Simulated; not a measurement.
# The band structure of MoSe₂ by PBEsol, PBE and r²SCAN

MoSe₂ (space group P6₃/mmc, No. 194), with a = 3.288 Å and c = 12.900 Å. The same cell and path were run with PBEsol, PBE and r²SCAN. Each set has its zero at its own valence-band top.

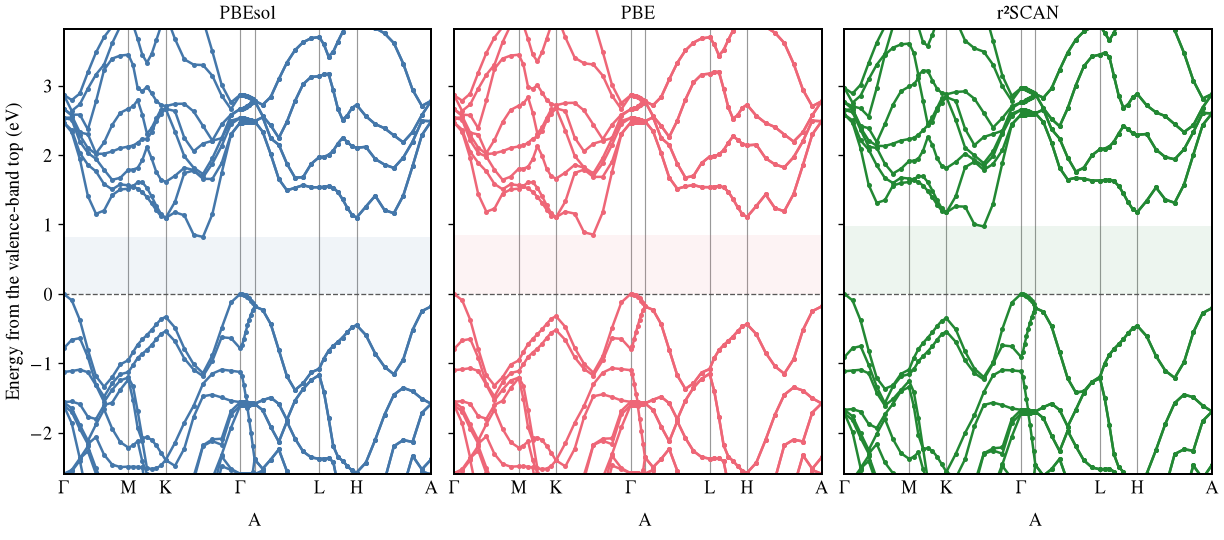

| functional | gap on the path (eV) | smallest vertical gap (eV) | valence top | conduction bottom |
| --- | --- | --- | --- | --- |
| PBEsol | 0.82 | 1.43 | Γ | between K and Γ (about 50 % of the way from K) |
| PBE | 0.85 | 1.43 | Γ | between K and Γ (about 50 % of the way from K) |
| r²SCAN | 0.97 | 1.53 | Γ | between K and Γ (about 50 % of the way from K) |

r²SCAN gives the widest gap on this path, 0.97 eV, and PBEsol the narrowest, 0.82 eV: 0.15 eV apart. Both band edges stay at the same points. Spin–orbit coupling isn't included.

Values given without a source come from calculations.

What the underlying runs cost (MoSe2, 6 atoms, k-mesh 9×9×2), all on 4 threads of Arm Neoverse V2, shared host:

| run | level | cutoff | dense mesh | wall time |
| --- | --- | --- | --- | --- |
| relaxation of atoms | PBEsol | 420 eV | – | 10 s |
| SCF, dense-mesh levels and bands, from a saved state | PBEsol | 420 eV | 18×18×4 | 9.6 s |
| SCF | r2SCAN | 500 eV | – | 4.8 s |
| SCF, dense-mesh levels and bands, from a saved state | r2SCAN | 500 eV | 18×18×4 | 16 s |
| SCF | PBE | 420 eV | – | 2.2 s |
| SCF, dense-mesh levels and bands, from a saved state | PBE | 420 eV | 18×18×4 | 9.4 s |
